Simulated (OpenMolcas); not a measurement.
# SnH3OF (SMILES [OH][SnH2][F]), step by step, part 3 of 3

OpenMolcas 26.06. The steps go on from the part before.

## 6. The energy along one coordinate at MC-PDFT[tPBE](2,2)/ANO-RCC-VDZP (DKH2, RICD fitting) (run 5)

Contents of step5.inp:

```
* FH3OSn MC-PDFT
>>> EXPORT MOLCAS_PRINT=2
>>> COPY $CurrDir/step2.RasOrb $Project.RasOrb
>>> ForEach K in (1, 2, 3, 4, 5, 6, 7, 8, 9)

&GATEWAY
  Coord = $CurrDir/point$K.xyz
  Basis = ANO-RCC-VDZP
  Group = NoSym
  RICD

&SEWARD

&RASSCF
  FileOrb = $Project.RasOrb
  Spin = 1
  Nactel = 2 0 0
  Inactive = 34
  Ras2 = 2
  OrbListing = Nothing
  OrbAppear = Compact

&MCPDFT
  KSDFT = T:PBE
>>> EndDo
```

Command:

```sh
$ export MOLCAS_MEM=1860
$ pymolcas step5.inp > step5.log
```

The program printed:

```text
--- Start Module: gateway ---

                                              &GATEWAY

                       available to each process: 1.9 GB of memory, 1 thread

++    Symmetry information:
      ---------------------

                    Character Table for C1

                             E
                    a        1  x, y, xy, Rz, z, xz, Ry, yz, Rx, I
--

++    Basis set information:
      ----------------------

      Basis set label: O.ANO-RCC...3S2P1D.

      Electronic valence basis set:
      ------------------
      Associated Effective Charge   8.000000 au
      Associated Actual Charge      8.000000 au
      Nuclear Model: Point charge

      Shell  nPrim  nBasis  Cartesian Spherical Contaminant
         s      14       3        X
         p       9       2        X
         d       4       1                 X

      Basis set label: SN.ANO-RCC...6S5P3D1F.

      Electronic valence basis set:
      ------------------
      Associated Effective Charge  50.000000 au
      Associated Actual Charge     50.000000 au
      Nuclear Model: Point charge

      Shell  nPrim  nBasis  Cartesian Spherical Contaminant
         s      22       6        X
         p      19       5        X
         d      13       3                 X
         f       5       1                 X

      Basis set label: F.ANO-RCC...3S2P1D.

      Electronic valence basis set:
      ------------------
      Associated Effective Charge   9.000000 au
      Associated Actual Charge      9.000000 au
      Nuclear Model: Point charge

      Shell  nPrim  nBasis  Cartesian Spherical Contaminant
         s      14       3        X
         p       9       2        X
         d       4       1                 X

      Basis set label: H.ANO-RCC...2S1P.

      Electronic valence basis set:
      ------------------
      Associated Effective Charge   1.000000 au
      Associated Actual Charge      1.000000 au
      Nuclear Model: Point charge

      Shell  nPrim  nBasis  Cartesian Spherical Contaminant
         s       8       2        X
         p       4       1        X
--

++    Molecular structure info:
      -------------------------

                    ************************************************
                    **** Cartesian Coordinates / bohr, angstrom ****
                    ************************************************

     Center  Label                x              y              z                     x              y              z
        1      O1              -2.523193      -0.429236      -1.004044             -1.335216      -0.227142      -0.531317
        2      SN2              0.720900       0.683624       0.335205              0.381484       0.361758       0.177383
        3      F3               2.812449      -2.285136       0.369976              1.488284      -1.209242       0.195783
        4      H4              -2.436643      -1.095743      -2.689112             -1.289416      -0.579842      -1.423017
        5      H5               2.071329       2.488958      -1.477955              1.096100       1.317100      -0.782100
        6      H6               0.182706       1.516615       3.374263              0.096684       0.802558       1.785583

                    ***************************************
                    *    InterNuclear Distances / bohr    *
                    ***************************************

               1 O1            2 SN2           3 F3            4 H4            5 H5            6 H6
    1 O1       0.000000
    2 SN2      3.681872        0.000000
    3 F3       5.813894        3.631710        0.000000
    4 H4       1.814161        4.720458        6.190771        0.000000
    5 H5       5.463522        2.893171        5.172629        5.885473        0.000000
    6 H6       5.502526        3.196779        5.513129        7.102811        5.296826        0.000000

                    *******************************************
                    *    InterNuclear Distances / angstrom    *
                    *******************************************

               1 O1            2 SN2           3 F3            4 H4            5 H5            6 H6
    1 O1       0.000000
    2 SN2      1.948363        0.000000
    3 F3       3.076580        1.921818        0.000000
    4 H4       0.960012        2.497959        3.276015        0.000000
    5 H5       2.891172        1.531000        2.737237        3.114458        0.000000
    6 H6       2.911811        1.691663        2.917422        3.758646        2.802959        0.000000
--

            Nuclear Potential Energy            301.10162665 au

--- Stop Module: gateway /rc=_RC_ALL_IS_WELL_ ---
--- Module gateway spent 8 seconds ---

--- Start Module: seward ---

                                              &SEWARD

                       available to each process: 1.9 GB of memory, 1 thread

[... 134 lines left out ...]
      Convergence after  9 iterations
[... 12 lines left out ...]
      conf/sym  11     Coeff  Weight
[... 14 lines left out ...]
      RASSCF energy for state  1                  -6348.73425815
[... 42 lines left out ...]
      Dipole Moment (debye):
[... 127 lines left out ...]
      Wave function energy weight                0.00
[... 249 lines left out ...]
      Nuclear repulsion energy =  299.21724067
[... 90 lines left out ...]
      printout of CI-coefficients larger than  0.05 for root  1
[... 9 lines left out ...]
      *                                                    Final results                                                     *
[... 19 lines left out ...]
::    RASSCF root number  1 Total energy:  -6348.74550660
[... 101 lines left out ...]
      Spin density orbitals for root   1 are written to the SPDORB.1 file
[... 117 lines left out ...]
      Total MCPDFT energy for state   1                                 -6351.71809849
[... 267 lines left out ...]
      Convergence after  8 iterations
[... 12 lines left out ...]
      conf/sym  11     Coeff  Weight
[... 14 lines left out ...]
      RASSCF energy for state  1                  -6348.74024017
[... 42 lines left out ...]
      Dipole Moment (debye):
[... 127 lines left out ...]
      Wave function energy weight                0.00
[... 249 lines left out ...]
      Nuclear repulsion energy =  295.75471321
[... 90 lines left out ...]
      printout of CI-coefficients larger than  0.05 for root  1
[... 9 lines left out ...]
      *                                                    Final results                                                     *
[... 19 lines left out ...]
::    RASSCF root number  1 Total energy:  -6348.71946476
[... 101 lines left out ...]
      Spin density orbitals for root   1 are written to the SPDORB.1 file
[... 117 lines left out ...]
      Total MCPDFT energy for state   1                                 -6351.69182856
[... 266 lines left out ...]
      Convergence after  9 iterations
[... 12 lines left out ...]
      conf/sym  11     Coeff  Weight
[... 14 lines left out ...]
      RASSCF energy for state  1                  -6348.68771821
[... 42 lines left out ...]
      Dipole Moment (debye):
[... 127 lines left out ...]
      Wave function energy weight                0.00
[... 248 lines left out ...]
      Nuclear repulsion energy =  291.95484427
[... 90 lines left out ...]
      printout of CI-coefficients larger than  0.05 for root  1
[... 9 lines left out ...]
      *                                                    Final results                                                     *
[... 19 lines left out ...]
::    RASSCF root number  1 Total energy:  -6348.65746644
[... 101 lines left out ...]
      Spin density orbitals for root   1 are written to the SPDORB.1 file
[... 117 lines left out ...]
      Total MCPDFT energy for state   1                                 -6351.62618375
[... 267 lines left out ...]
      Convergence after 10 iterations
[... 12 lines left out ...]
      conf/sym  11     Coeff  Weight
[... 14 lines left out ...]
      RASSCF energy for state  1                  -6348.63919136
[... 42 lines left out ...]
      Dipole Moment (debye):
[... 127 lines left out ...]
      Wave function energy weight                0.00
[... 248 lines left out ...]
      Nuclear repulsion energy =  288.73688908
[... 90 lines left out ...]
      printout of CI-coefficients larger than  0.05 for root  1
[... 9 lines left out ...]
      *                                                    Final results                                                     *
[... 19 lines left out ...]
::    RASSCF root number  1 Total energy:  -6348.63213588
[... 101 lines left out ...]
      Spin density orbitals for root   1 are written to the SPDORB.1 file
[... 117 lines left out ...]
      Total MCPDFT energy for state   1                                 -6351.59667062
[... 269 lines left out ...]
      Convergence after  7 iterations
[... 12 lines left out ...]
      conf/sym  11     Coeff  Weight
[... 14 lines left out ...]
      RASSCF energy for state  1                  -6348.63067251
[... 42 lines left out ...]
      Dipole Moment (debye):
[... 44 lines left out ...]
      NBO located      0.997 non-bonded electrons on atom SN2
      NBO located      0.998 non-bonded electrons on atom SN2
      NBO located      0.999 non-bonded electrons on atom SN2
      NBO located      1.000 non-bonded electrons on atom SN2
      NBO located      1.000 non-bonded electrons on atom SN2
      NBO located      1.000 non-bonded electrons on atom SN2
      NBO located      1.000 non-bonded electrons on atom SN2
      NBO located      1.000 non-bonded electrons on atom SN2
      NBO located      1.000 non-bonded electrons on atom SN2
      NBO located      1.000 non-bonded electrons on atom SN2
      NBO located      1.000 non-bonded electrons on atom SN2
      NBO located      1.000 non-bonded electrons on atom SN2
      NBO located      1.000 non-bonded electrons on atom SN2
      NBO located      1.000 non-bonded electrons on atom SN2
      NBO located      1.000 non-bonded electrons on atom SN2
      NBO located      1.000 non-bonded electrons on atom SN2
      NBO located      1.000 non-bonded electrons on atom SN2
      NBO located      1.014 non-bonded electrons on atom F3
      NBO located      1.000 non-bonded electrons on atom F3
      NBO located      0.996 non-bonded electrons on atom F3
      The remaining    8.835 electrons are to be considered as diffuse
--

--

      Average orbitals are written to the RASORB file
      Natural orbitals for root   1 are written to the RASORB.1 file
      Spin density orbitals for root   1 are written to the SPDORB.1 file

--- Stop Module: rasscf /rc=_RC_ALL_IS_WELL_ ---
--- Module rasscf spent 2 seconds ---

--- Start Module: mcpdft ---

                                              &MCPDFT

                       available to each process: 1.9 GB of memory, 1 thread

 ###############################################################################
 ###    WARNING: Deprecation warning: KSDF should be replaced                ###
 ###    with FUNC keyword                                                    ###
 ###############################################################################

++    Wave function specifications:
      -----------------------------

      Number of closed shell electrons          68
      Number of electrons in active shells       2
      Max number of holes in RAS1 space          0
      Max nr of electrons in RAS3 space          0
      Number of inactive orbitals               34
      Number of active orbitals                  2
      Number of secondary orbitals              50
      Spin quantum number                      0.0
      State symmetry                             1
      Number of CSFs                             3
      Number of RASSCF root(s) available         1
--

++    Orbital specifications:
      -----------------------

      Symmetry species                           1
                                                 a
      Frozen orbitals                            0
      Inactive orbitals                         34
      Active orbitals                            2
      RAS1 orbitals                              0
      RAS2 orbitals                              2
      RAS3 orbitals                              0
      Secondary orbitals                        50
      Deleted orbitals                           0
      Number of basis functions                 86
--

++    MCPDFT specifications:
      ----------------------

      Cholesky decomposition                     On
      Type of calculation                        MC-PDFT
      On-Top Functional                          T:PBE
      Exchange scaling factor                    1.00
      Correlation scaling factor                 1.00
      Wave function energy weight                0.00
--

      Numerical integration parameters
      --------------------------------
      Radial quadrature type:                         MHL
      Size of radial grid:                            75
      Lebedev angular grid:                           29
      Angular grid pruned with the crowding factor:  3.00E+00
                                 and fading factor:  6.00E+00
      Screening threshold for integral computation:   1.00E-11
      Radial quadrature accuracy:                     1.00E-25
      Maximum batch size:                             128
      AO values are stored on disk

++    DFT functional specifications:
      ------------------------------
      Using Libxc version: 6.2.2
      Please cite the following reference:
      S. Lehtola, C. Steigemann, M. J.T. Oliveira, and M. A.L. Marques.,  SoftwareX 7, 1–5 (2018) doi:10.1016/j.softx.2017.11.002

      * Perdew, Burke & Ernzerhof
        - J. P. Perdew, K. Burke, and M. Ernzerhof.,  Phys. Rev. Lett. 77, 3865 (1996) doi:10.1103/PhysRevLett.77.3865
        - J. P. Perdew, K. Burke, and M. Ernzerhof.,  Phys. Rev. Lett. 78, 1396 (1997) doi:10.1103/PhysRevLett.78.1396
      * Perdew, Burke & Ernzerhof
        - J. P. Perdew, K. Burke, and M. Ernzerhof.,  Phys. Rev. Lett. 77, 3865 (1996) doi:10.1103/PhysRevLett.77.3865
        - J. P. Perdew, K. Burke, and M. Ernzerhof.,  Phys. Rev. Lett. 78, 1396 (1997) doi:10.1103/PhysRevLett.78.1396
--
   File JOBOLD not found -- use JOBIPH.
      The MO-coefficients are taken from the file:
      JOBIPH
 Reference MC-SCF energies taken from JOBIPH

++    MC-PDFT RESULTS, STATE 0001
      ---------------------------

      MCSCF reference energy                                            -6348.63067251

      Integrated total density:                                                 70.000
      Integrated alpha density before functional transformation:                35.000
      Integrated  beta density before functional transformation:                35.000
      Integrated alpha density  after functional transformation:                35.990
      Integrated  beta density  after functional transformation:                34.010
      Integrated alpha tau     before functional transformation:                 0.000
      Integrated  beta tau     before functional transformation:                 0.000
      Integrated alpha tau      after functional transformation:                 0.000
      Integrated  beta tau      after functional transformation:                 0.000
      NOTE:
      Densities after transformation are intermediate quantities
      and should not be interpreted as real spin densities

      Exchange energy scaling factor                                          1.000000
      Correlation energy scaling factor                                       1.000000

      Integrated alpha exchange energy                                      -91.960608
      Integrated beta  exchange energy                                      -91.230286
      Integrated  correlation   energy                                       -3.309234

      Nuclear Repulsion energy                                            287.12089458
      CASSCF contribution energy                                        -6165.09562458
      On-top energy                                                      -186.50012736

      Total MCPDFT energy for state   1                                 -6351.59575193
--

::    MCPDFT root number  1 Total energy:  -6351.59575193

--- Stop Module: mcpdft /rc=_RC_ALL_IS_WELL_ ---
--- Module mcpdft spent 1 second ---

>>> END FOREACH

.##################.
.# Happy landing! #.
.##################.

    Timing: Wall=144.94 User=134.65 System=10.15
```

Run time: 2.4 min. Hardware: 1 thread of Intel Xeon Platinum 8375C at 2.90GHz (Ice Lake), shared host; peak memory 0.37 GiB.

The scan, from its lowest point:

```
H5–Sn2 (Å)  energy (kJ/mol)
     1.531             26.7
     1.701              0.0
     1.871             14.4
     2.126             69.0
     2.466            154.5
     2.891            241.3
     3.401            297.8
     4.082            318.8
     5.102            321.2
```

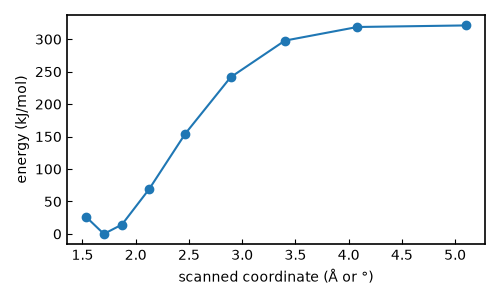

Energy along the scan.

## 7. Results

This closing draws on all 3 parts.

| quantity | value |
| --- | --- |
| run 1, HF/ANO-RCC-MB: total energy | -6348.49262 Eh |
| run 1, HF/ANO-RCC-MB: dipole moment | 2.46 D |
| run 1, HF/ANO-RCC-MB: HOMO energy | -12.89 eV |
| run 1, HF/ANO-RCC-MB: LUMO energy | 3.81 eV |
| run 1, HF/ANO-RCC-MB: HOMO–LUMO gap | 16.70 eV |
| run 2, CASSCF(2,2)/ANO-RCC-VDZP: total energy | -6348.74550 Eh |
| run 2, CASSCF(2,2)/ANO-RCC-VDZP: dipole moment (CASSCF density) | 3.19 D |
| run 3, CASPT2(2,2)/ANO-RCC-VDZP: lowest energy of the scan | -6349.55418 Eh |
| run 4, SC-NEVPT2(2,2)/ANO-RCC-VDZP: lowest energy of the scan | -6349.54874 Eh |
| run 5, MC-PDFT[tPBE](2,2)/ANO-RCC-VDZP: lowest energy of the scan | -6351.71810 Eh |

In words: Mulliken charges (run 2, CASSCF(2,2)/ANO-RCC-VDZP) run from -0.71 on O1 to +1.65 on Sn2; they depend strongly on the basis.
